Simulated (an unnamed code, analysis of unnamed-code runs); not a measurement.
## Migration in CsBr (Pm-3m): F_Br exchanging with V_Br, charge +1

Aim: the barrier of one jump in CsBr (Pm-3m) at charge +1: F_Br exchanging with V_Br. The model is a cell of 32 host atoms with 1 site emptied and F put on another atom's site; F is the atom that moves.

Method: plane-wave PAW DFT, PBE; relaxation of all atoms of a defect supercell at fixed charge in a uniform background, in the unnamed code.

**1. The starting structure**

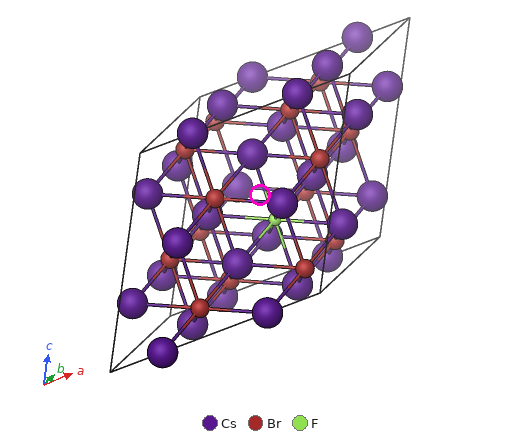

The starting structure, seen slightly off an axis (caesium purple, bromine red, fluorine green). A ring marks the middle of the ideal hop wherever no atom is near it. Some periodic images of atoms are drawn too.

The cell holds 31 atoms: 16 Cs, 14 Br and 1 F. Its edges and angles: a = 12.407 Å, b = 12.407 Å, c = 12.407 Å, α = 60.0°, β = 60.0°, γ = 60.0°. It derives from CsBr (space group Pm-3m). Nearest the centre at fractional (0.500, 0.250, 0.250): F18 at 2.19 Å, Cs17 at 3.10 Å, Cs24 at 3.10 Å, Cs20 at 3.10 Å, Cs2 at 3.10 Å, Br23 at 4.90 Å, Br22 at 4.90 Å, Br27 at 4.90 Å. The cell carries charge +1.

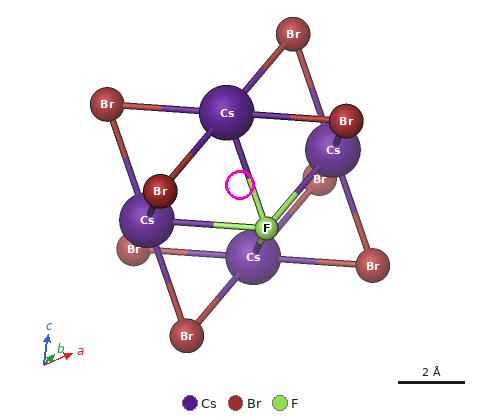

The atoms within 5 Å of the centre. A ring marks the middle of the ideal hop wherever no atom is near it.

The cell's shortest repeat is 12.4 Å.

**2. Relaxation of the start point, charge +1**

The ends come first: from an unrelaxed start the top is counted from too high an energy, and the barrier comes out too low. Small random displacements break the symmetry of the ideal sites, so that the defect can distort if it gains by it. The charge of +1 is set by the electron count, and a uniform background keeps the cell neutral.

qp1.start/input.yaml reads:

```yaml
crystal:
  lattice:
    - [0.0, 8.77293624, 8.77293624]
    - [8.77293624, 0.0, 8.77293624]
    - [8.77293624, 8.77293624, 0.0]
  atoms:
    - { symbol: Cs, position: [0.0, 0.0, 0.0] }
    - { symbol: Cs, position: [0.25, 0.25, 0.25] }
    - { symbol: Br, position: [0.125, 0.125, 0.125] }
    - { symbol: Cs, position: [0.0, 0.0, 0.5] }
    - { symbol: Cs, position: [0.25, 0.25, 0.75] }
    - { symbol: Br, position: [0.125, 0.125, 0.625] }
    - { symbol: Br, position: [0.375, 0.375, 0.875] }
    - { symbol: Cs, position: [0.0, 0.5, 0.0] }
    - { symbol: Cs, position: [0.25, 0.75, 0.25] }
    - { symbol: Br, position: [0.125, 0.625, 0.125] }
    - { symbol: Br, position: [0.375, 0.875, 0.375] }
    - { symbol: Cs, position: [0.0, 0.5, 0.5] }
    - { symbol: Cs, position: [0.25, 0.75, 0.75] }
    - { symbol: Br, position: [0.125, 0.625, 0.625] }
    - { symbol: Br, position: [0.375, 0.875, 0.875] }
    - { symbol: Cs, position: [0.5, 0.0, 0.0] }
    - { symbol: Cs, position: [0.75, 0.25, 0.25] }
    - { symbol: F, position: [0.625, 0.125, 0.125] }
    - { symbol: Br, position: [0.875, 0.375, 0.375] }
    - { symbol: Cs, position: [0.5, 0.0, 0.5] }
    - { symbol: Cs, position: [0.75, 0.25, 0.75] }
    - { symbol: Br, position: [0.625, 0.125, 0.625] }
    - { symbol: Br, position: [0.875, 0.375, 0.875] }
    - { symbol: Cs, position: [0.5, 0.5, 0.0] }
    - { symbol: Cs, position: [0.75, 0.75, 0.25] }
    - { symbol: Br, position: [0.625, 0.625, 0.125] }
    - { symbol: Br, position: [0.875, 0.875, 0.375] }
    - { symbol: Cs, position: [0.5, 0.5, 0.5] }
    - { symbol: Cs, position: [0.75, 0.75, 0.75] }
    - { symbol: Br, position: [0.625, 0.625, 0.625] }
    - { symbol: Br, position: [0.875, 0.875, 0.875] }
total_charge: 1
basis:
  ecutwfc: 420
  xc_grid: 2
hamiltonian:
  xc: pbe
kpoints:
  mp_grid: { grid: [1, 1, 1], shift: [0.25, 0.25, 0.25] }
scf:
  occupations: { method: fixed }
  max_iter: 100
output:
  forces: true
relax:
  f_tol: 0.02
  max_steps: 70
  random_displacement: { amplitude: 0.03, seed: 1649 }
```

Command:

```
dft run input.yaml --threads 4 --pin off --max-ram 7536MiB --backend cpu --events-out ev --progress --plain --runs-dir out
```

Numbers of over 12 decimals in the logs are rounded to 6 here.

The log of the run:

```text
[... repeated set-up lines and file paths are left out, and long positions are rounded to six places ...]
The last accepted step is kept in <dir> (removed where the run ends without a failure and the disk answers)
Engine: dft, aarch64-unknown-linux-gnu
Pseudopotentials: kind: paw
Pseudopotential: Cs, paw, valence charge 9, recommended cutoff 420 eV (normal), Cs.paw
Pseudopotential: Br, paw, valence charge 7, recommended cutoff 420 eV (normal), Br.paw
Pseudopotential: F, paw, valence charge 7, recommended cutoff 420 eV (normal), F.paw
Functional definition: PBE
  parameter kappa = 0.804
  parameter beta = 0.066725
  exchange = pbe_x(kappa = kappa, mu = beta*pi^2/3)
  correlation = pbe_c(beta = beta)
Crystal: 31 atoms, lattice volume = 1350.408 Å³
Basis set: ecut = 420 eV, 26469 PW (Γ), exchange–correlation on 180×180×180 points (8 copies of the dense FFT grid, shifted against one another)
Bands: 155, of which v1, the nominal top of the filled ones, is band 124 counted from 1 (123 counted from 0)
Symmetry: 1 space group operations
k-points: 1
Non-local potential: Cs, projectors of the file, l = 0: 3, l = 1: 2, l = 2: 2, l = 3: 2
Non-local potential: Br, projectors of the file, l = 0: 2, l = 1: 2, l = 2: 2
Non-local potential: F, projectors of the file, l = 0: 2, l = 1: 2, l = 2: 1
PAW form: soft (Blöchl's): semilocal exchange-correlation on the pseudo side does not see the compensation charge
PAW one-centre angular grid: Cs, 194 points (default); XC on 64 Gauss nodes
PAW one-centre angular grid: Br, 110 points (default); XC on 64 Gauss nodes
PAW one-centre angular grid: F, 110 points (default); XC on 64 Gauss nodes
Initial density: superposition of atomic densities (neutral atoms scaled as one to the charged cell's electrons: chi_scale 0, normalization atom), corrected by the library's trained network
Initial wavefunctions: pseudopotential atomic-orbital guess
Functional: x = pbe(κ = 0.804, μ = 0.219515), c = pbe(β = 0.066725)
SCF iter   1: F=—  HF=-130561.700889 eV  |F-HF|=—  |Δ(HF+E_count)|=         —  Δρ=2.53e-3  dr2=1.40e-1  ethr=1.77e-3  ⟨swp⟩=6.0  Hψ=458  notcnv=0  defer=29
preconditioner: auto → Resta (q_TF=auto, 2.057 Å⁻¹)  ε∞=2.8  [insulator: Δε(μ)=3.211 eV  Ē_g=11.173 eV  n_scr=180 (ndim 8)  ℏωp=14.8 eV  f_vac=0.026  ε∞_Penn≈2.8]
SCF iter   2: F=—  HF=-130561.673727 eV  |F-HF|=—  |Δ(HF+E_count)|=   2.72e-2  Δρ=1.33e-3  dr2=3.89e-2  ethr=5.64e-5  ⟨swp⟩=6.0  Hψ=284  notcnv=0  defer=29
SCF iter   3: F=—  HF=-130561.672743 eV  |F-HF|=—  |Δ(HF+E_count)|=   9.84e-4  Δρ=8.73e-4  dr2=1.40e-2  ethr=1.57e-5  ⟨swp⟩=3.0  Hψ=241  notcnv=0  defer=29
SCF iter   4: F=—  HF=-130561.675303 eV  |F-HF|=—  |Δ(HF+E_count)|=   2.56e-3  Δρ=2.15e-4  dr2=1.91e-3  ethr=5.65e-6  ⟨swp⟩=4.0  Hψ=279  notcnv=0  defer=29
SCF iter   5: F=—  HF=-130561.678790 eV  |F-HF|=—  |Δ(HF+E_count)|=   3.49e-3  Δρ=7.20e-5  dr2=2.19e-4  ethr=7.70e-7  ⟨swp⟩=4.0  Hψ=228  notcnv=0  defer=29
SCF iter   6: F=—  HF=-130561.679144 eV  |F-HF|=—  |Δ(HF+E_count)|=   3.54e-4  Δρ=1.84e-5  dr2=1.09e-5  ethr=8.84e-8  ⟨swp⟩=3.0  Hψ=251  notcnv=0  defer=29
SCF iter   7: F=-130561.679138 eV  HF=-130561.679138 eV  |F-HF|=9.10e-8  |Δ(HF+E_count)|=   5.34e-6  Δρ=5.25e-6  dr2=5.48e-7  ethr=4.03e-9  ⟨swp⟩=4.0  Hψ=533  notcnv=0
SCF 1 converged in 7 iterations: F = -130561.679138 eV  dr2 = 5.48e-7
  greatest PAW one-centre occupation: 0.926 electrons in one spin orbital (limit 2), on the F atom at site 17 (counted from 0), in its partial waves of l = 0
relax step   1: F+E_penalty+E_count = -130561.67913839 eV  Δ(F+E_penalty+E_count) = +0.000e0 eV  max|allowed force component| = 3.230e-1 eV/Å  Δτ_max = 0.0000 Å  (7 SCF iters, dr2 threshold 1.00e-5 eV, accepted)
[... the SCF cycles and remarks between the steps are left out from here to the last step ...]
relax step   2: F+E_penalty+E_count = -130562.02824921 eV  Δ(F+E_penalty+E_count) = -3.491e-1 eV  max|allowed force component| = 2.226e-1 eV/Å  Δτ_max = 0.1950 Å  (6 SCF iters, dr2 threshold 6.52e-6 eV, accepted)
relax step   3: F+E_penalty+E_count = -130562.16120867 eV  Δ(F+E_penalty+E_count) = -1.330e-1 eV  max|allowed force component| = 2.194e-1 eV/Å  Δτ_max = 0.1951 Å  (7 SCF iters, dr2 threshold 3.10e-6 eV, accepted)
relax step   4: F+E_penalty+E_count = -130562.24164042 eV  Δ(F+E_penalty+E_count) = -8.043e-2 eV  max|allowed force component| = 2.995e-1 eV/Å  Δτ_max = 0.2000 Å  (6 SCF iters, dr2 threshold 2.29e-5 eV, accepted)
relax step   5: F+E_penalty+E_count = -130562.33581012 eV  Δ(F+E_penalty+E_count) = -9.417e-2 eV  max|allowed force component| = 3.228e-1 eV/Å  Δτ_max = 0.1954 Å  (6 SCF iters, dr2 threshold 8.72e-5 eV, accepted)
relax step   6: F+E_penalty+E_count = -130562.43086068 eV  Δ(F+E_penalty+E_count) = -9.505e-2 eV  max|allowed force component| = 3.094e-1 eV/Å  Δτ_max = 0.1953 Å  (5 SCF iters, dr2 threshold 1.00e-4 eV, accepted)
relax step   7: F+E_penalty+E_count = -130562.53122145 eV  Δ(F+E_penalty+E_count) = -1.004e-1 eV  max|allowed force component| = 2.871e-1 eV/Å  Δτ_max = 0.1955 Å  (5 SCF iters, dr2 threshold 8.79e-5 eV, accepted)
relax step   8: F+E_penalty+E_count = -130562.60974320 eV  Δ(F+E_penalty+E_count) = -7.852e-2 eV  max|allowed force component| = 2.396e-1 eV/Å  Δτ_max = 0.1915 Å  (5 SCF iters, dr2 threshold 7.10e-5 eV, accepted)
relax step   9: F+E_penalty+E_count = -130562.66578670 eV  Δ(F+E_penalty+E_count) = -5.604e-2 eV  max|allowed force component| = 1.781e-1 eV/Å  Δτ_max = 0.1970 Å  (5 SCF iters, dr2 threshold 4.00e-5 eV, accepted)
relax step  10: F+E_penalty+E_count = -130562.70326726 eV  Δ(F+E_penalty+E_count) = -3.748e-2 eV  max|allowed force component| = 1.152e-1 eV/Å  Δτ_max = 0.2000 Å  (6 SCF iters, dr2 threshold 1.75e-5 eV, accepted)
relax step  11: F+E_penalty+E_count = -130562.72463561 eV  Δ(F+E_penalty+E_count) = -2.137e-2 eV  max|allowed force component| = 6.030e-2 eV/Å  Δτ_max = 0.2000 Å  (6 SCF iters, dr2 threshold 5.54e-6 eV, accepted)
relax step  12: F+E_penalty+E_count = -130562.72915773 eV  Δ(F+E_penalty+E_count) = -4.522e-3 eV  max|allowed force component| = 2.110e-2 eV/Å  Δτ_max = 0.1999 Å  (7 SCF iters, dr2 threshold 9.97e-7 eV, accepted)
SCF iter   1: F=—  HF=-130562.734291 eV  |F-HF|=—  |Δ(HF+E_count)|=         —  Δρ=1.03e-3  dr2=1.06e-2  ethr=8.66e-5  ⟨swp⟩=3.0  Hψ=286  notcnv=0  defer=29
SCF iter   2: F=—  HF=-130562.730652 eV  |F-HF|=—  |Δ(HF+E_count)|=   3.64e-3  Δρ=4.30e-4  dr2=1.59e-3  ethr=4.27e-6  ⟨swp⟩=2.0  Hψ=276  notcnv=0  defer=29
SCF iter   3: F=—  HF=-130562.730069 eV  |F-HF|=—  |Δ(HF+E_count)|=   5.84e-4  Δρ=8.36e-5  dr2=3.43e-5  ethr=6.42e-7  ⟨swp⟩=2.0  Hψ=242  notcnv=0  defer=29
SCF iter   4: F=—  HF=-130562.730639 eV  |F-HF|=—  |Δ(HF+E_count)|=   5.70e-4  Δρ=5.29e-5  dr2=2.31e-5  ethr=1.38e-8  ⟨swp⟩=3.0  Hψ=230  notcnv=0  defer=28
SCF iter   5: F=—  HF=-130562.730634 eV  |F-HF|=—  |Δ(HF+E_count)|=   5.14e-6  Δρ=7.20e-6  dr2=6.37e-7  ethr=9.33e-9  ⟨swp⟩=2.0  Hψ=218  notcnv=0  defer=28
SCF iter   6: F=-130562.730634 eV  HF=-130562.730634 eV  |F-HF|=3.09e-8  |Δ(HF+E_count)|=   1.36e-7  Δρ=1.82e-6  dr2=4.97e-8  ethr=4.03e-11  ⟨swp⟩=5.0  Hψ=523  notcnv=0
SCF 13 converged in 6 iterations: F = -130562.730634 eV  dr2 = 4.97e-8
relax step  13: F+E_penalty+E_count = -130562.73063423 eV  Δ(F+E_penalty+E_count) = -1.477e-3 eV  max|allowed force component| = 3.045e-3 eV/Å  Δτ_max = 0.0243 Å  (6 SCF iters, accepted)
SCF converged after 6 iterations
Free energy (F): -130562.730634 eV
Harris-Foulkes:  -130562.730634 eV  (|F-HF|=3.09e-8)
Internal energy: -130562.730634 eV  (E = F + TS)
E sigma→0 (E₀):  -130562.730634 eV
Fermi energy:    2.256909 eV
--- Per-component energies (eV) ---
  E_band       = -1130.308527
  E_kinetic    = 4350.671091
  E_local      = -7927.515814  (includes V_loc(G=0)·N_el)
  E_nonlocal   = 1535.227235
  E_hartree    = 2526.837114
  E_xc         = -6578.593931
  E_vxc        = -3583.966785  (∫ρ·V_xc dr)
  E_paw        = -112719.119951  (= ΣΔE_a)
  E_vpaw       = -558.400813  (= ΣTr[D̂ρ^β])
  E_aug_tail   = 0.002025  (compensation charges beyond the density's cutoff)
  E_ewald      = -11750.238404
  E_smearing   = -0.000000  (= −TS)
  E_closure    = -0.000000  (closes the sum)
  E_deformation_potential = 10.296536  (in the stress; not in F)
  Σ components = -130562.730634   (vs F -130562.730634, Δ=0.00e0)
--- Forces (eV/Å), atoms counted from 1 ---
  atom   1  Cs     0.00045573     0.00051630     0.00021073
  atom   2  Cs     0.00003668    -0.00193774    -0.00156616
  atom   3  Br     0.00302538    -0.00003103     0.00014045
  atom   4  Cs    -0.00039774    -0.00025842     0.00040189
  atom   5  Cs     0.00013786    -0.00033623     0.00043861
  atom   6  Br    -0.00000596     0.00003278     0.00050264
  atom   7  Br     0.00019356     0.00172170    -0.00012218
  atom   8  Cs    -0.00055313     0.00014389    -0.00024937
  atom   9  Cs     0.00024350     0.00060579    -0.00052809
  atom  10  Br     0.00005164     0.00033331    -0.00018052
  atom  11  Br     0.00004075     0.00001746     0.00181182
  atom  12  Cs     0.00006377     0.00044884     0.00055933
  atom  13  Cs    -0.00056987     0.00025717     0.00010613
  atom  14  Br    -0.00021220     0.00038518    -0.00008384
  atom  15  Br    -0.00251461     0.00006706    -0.00024212
  atom  16  Cs     0.00062959    -0.00044115    -0.00047292
  atom  17  Cs     0.00005576     0.00134700     0.00165175
  atom  18  F     -0.00256952     0.00005869    -0.00011395
  atom  19  Br    -0.00250949    -0.00014024     0.00031684
  atom  20  Cs     0.00004088     0.00158317    -0.00128891
  atom  21  Cs     0.00065403    -0.00032965     0.00036028
  atom  22  Br     0.00018209    -0.00051717     0.00008639
  atom  23  Br     0.00000949    -0.00008271    -0.00168358
  atom  24  Cs     0.00010704    -0.00145060     0.00142229
  atom  25  Cs     0.00044979     0.00030476    -0.00021386
  atom  26  Br     0.00019195    -0.00000129    -0.00037932
  atom  27  Br    -0.00014400    -0.00181428     0.00013816
  atom  28  Cs     0.00019977    -0.00039914    -0.00065960
  atom  29  Cs    -0.00052092    -0.00032289    -0.00004278
  atom  30  Br     0.00304403    -0.00001925    -0.00026687
  atom  31  Br     0.00015058     0.00023745    -0.00005441
  max |Σ_I F_I| component: 3.35e-5 eV/Å
--- Relaxed structure (13 steps of the walk, 13 accepted, 0 SCFs on fresh bases) ---
  F+E_penalty+E_count = -130562.73063423 eV   max|allowed force component| = 3.045e-3 eV/Å
  atoms:
    - { symbol: Cs, position: [0.019215, -0.010284, -0.009657] }
    - { symbol: Cs, position: [0.266986, 0.245433, 0.246159] }
    - { symbol: Br, position: [0.128625, 0.120718, 0.121397] }
    - { symbol: Cs, position: [0.004181, 0.001390, 0.490148] }
    - { symbol: Cs, position: [0.248305, 0.241809, 0.761245] }
    - { symbol: Br, position: [0.135632, 0.131022, 0.614738] }
    - { symbol: Br, position: [0.389813, 0.359746, 0.877643] }
    - { symbol: Cs, position: [0.004209, 0.489451, 0.002138] }
    - { symbol: Cs, position: [0.248321, 0.760597, 0.242410] }
    - { symbol: Br, position: [0.135662, 0.614055, 0.131688] }
    - { symbol: Br, position: [0.389805, 0.876978, 0.360413] }
    - { symbol: Cs, position: [-0.010864, 0.501193, 0.501870] }
    - { symbol: Cs, position: [0.260019, 0.745502, 0.746145] }
    - { symbol: Br, position: [0.139212, 0.610468, 0.611065] }
    - { symbol: Br, position: [0.379440, 0.869974, 0.870583] }
    - { symbol: Cs, position: [0.500437, -0.010461, -0.009809] }
    - { symbol: Cs, position: [0.741344, 0.245499, 0.246221] }
    - { symbol: F, position: [0.503868, 0.245779, 0.246454] }
    - { symbol: Br, position: [0.879799, 0.370102, 0.370820] }
    - { symbol: Cs, position: [0.504141, 0.008067, 0.483598] }
    - { symbol: Cs, position: [0.760101, 0.249052, 0.730976] }
    - { symbol: Br, position: [0.618557, 0.131166, 0.614597] }
    - { symbol: Br, position: [0.872736, 0.359899, 0.877530] }
    - { symbol: Cs, position: [0.504163, 0.482888, 0.008747] }
    - { symbol: Cs, position: [0.760095, 0.730312, 0.249744] }
    - { symbol: Br, position: [0.618568, 0.613904, 0.131845] }
    - { symbol: Br, position: [0.872719, 0.876840, 0.360590] }
    - { symbol: Cs, position: [0.508021, 0.501358, 0.501993] }
    - { symbol: Cs, position: [0.748353, 0.745388, 0.746138] }
    - { symbol: Br, position: [0.629003, 0.620922, 0.621571] }
    - { symbol: Br, position: [0.869122, 0.880503, 0.881162] }
```

Elapsed: 82 s, on 4 threads of Arm Neoverse V2, shared host; peak memory 1.6 GiB.

Relaxation path:

```tsv
step	energy less that of the first step (eV)	largest force component (eV/Å)
1	0.0000	0.3230
2	-0.3491	0.2226
3	-0.4821	0.2194
4	-0.5625	0.2995
5	-0.6567	0.3228
6	-0.7517	0.3094
7	-0.8521	0.2871
8	-0.9306	0.2396
9	-0.9866	0.1781
10	-1.0241	0.1152
11	-1.0455	0.0603
12	-1.0500	0.0211
13	-1.0515	0.0030
```

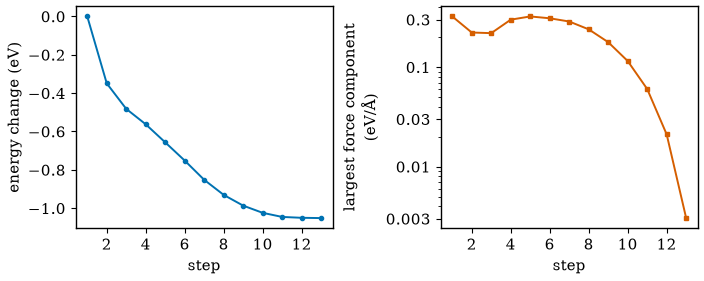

Energy and largest force along the relaxation.

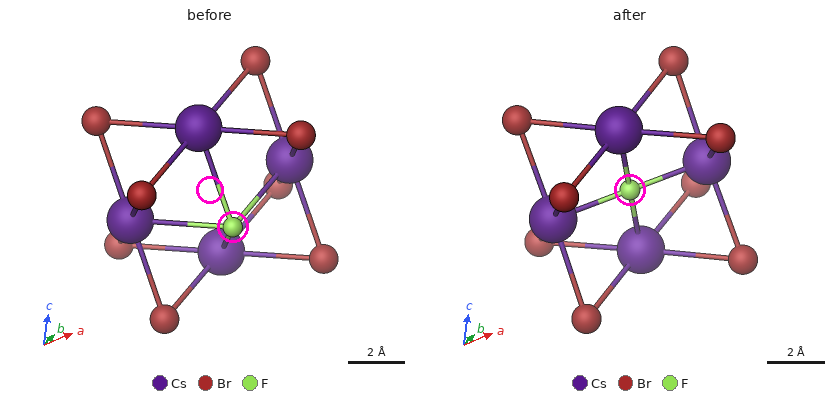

Before and after: the atoms that start within 5 Å of the centre. F18, which moves most, is ringed if it is among them. A ring with no atom in it marks the middle of the ideal hop.

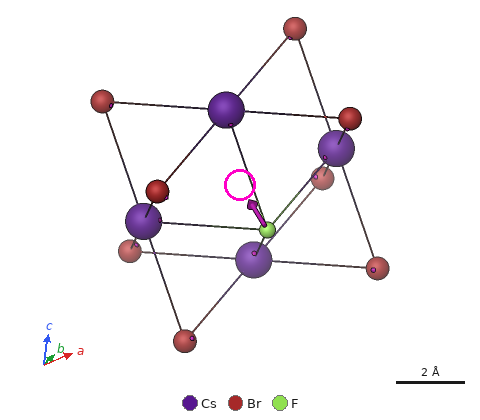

Displacements in the relaxation from the typed sites near the centre, scaled, the mean shift taken out; the longest in the cell stands for 2.13 Å. A ring marks the middle of the ideal hop wherever no atom is near it.

The atoms that moved most (Å, from the sites as typed, ahead of the random displacement, the mean shift of all atoms taken out):

```tsv
atom	dx	dy	dz	length
F18	2.128	0.000	0.000	2.128
Br14	-0.247	0.000	0.000	0.247
Cs16	-0.175	-0.085	-0.085	0.212
Cs21	-0.172	-0.081	0.083	0.208
Cs25	-0.172	0.084	-0.081	0.208
Cs1	-0.172	0.081	0.082	0.207
Br7	-0.108	0.150	-0.001	0.185
Br11	-0.108	-0.001	0.150	0.185
```

Final coordinates:

```xyz
31
Lattice="0.0000 8.7729 8.7729 8.7729 0.0000 8.7729 8.7729 8.7729 0.0000" Properties=species:S:1:pos:R:3 pbc="T T T"
Cs   -0.1749    0.0838    0.0784
Cs    4.3127    4.5018    4.4954
Br    2.1241    2.1934    2.1875
Cs    4.3122    4.3367    0.0489
Cs    8.7997    8.8567    4.2997
Br    6.5425    6.5829    2.3393
Br   10.8555   11.1193    6.5758
Cs    4.3127    0.0557    4.3308
Cs    8.7993    4.3052    8.8512
Br    6.5424    2.3454    6.5772
Br   10.8556    6.5816   11.1134
Cs    8.7998    4.3076    4.3016
Cs   13.0861    8.8270    8.8214
Br   10.7164    6.5821    6.5769
Br   15.2698   10.9664   10.9610
Cs   -0.1778    4.3042    4.2985
Cs    4.3138    8.6638    8.6575
F     4.3183    6.5825    6.5766
Br    6.5001   10.9716   10.9653
Cs    4.3133    8.6654    4.4936
Cs    8.5977   13.0811    8.8532
Br    6.5425   10.8184    6.5773
Br   10.8559   15.3550   10.8138
Cs    4.3131    4.4997    8.6593
Cs    8.5980    8.8593   13.0752
Br    6.5424    6.5833   10.8124
Br   10.8559   10.8197   15.3488
Cs    8.8023    8.8608    8.8552
Cs   13.0851   13.1111   13.1045
Br   10.9003   10.9712   10.9655
Br   15.4550   15.3551   15.3493
```

Neighbours of F18 at the end:

```tsv
atom	distance (Å)
Cs2	2.943
Cs17	2.943
Cs24	2.945
Cs20	2.946
Br26	4.784
Br22	4.784
Br10	4.785
Br6	4.786
Br11	4.790
Br7	4.790
Br27	4.791
Br23	4.791
```

Read from the output:

- free energy: -130562.7306 eV
- largest move from the ideal geometry of this structure, a common shift of the far atoms taken out: 2.179 Å

The relaxation gained 1.051 eV and ended with a largest force component of 0.0030 eV/Å.

[end of part 1 of 2]

[Logs are printed without paths, hosts, clocks, repeated set-up lines and the standing remarks that a program may print on its own settings, such as how far it seeks lower states.]

[Hosts, paths, dates, database ids (printed as entryN), source tags and the programs' standing remarks are cut or masked in the printed files.]
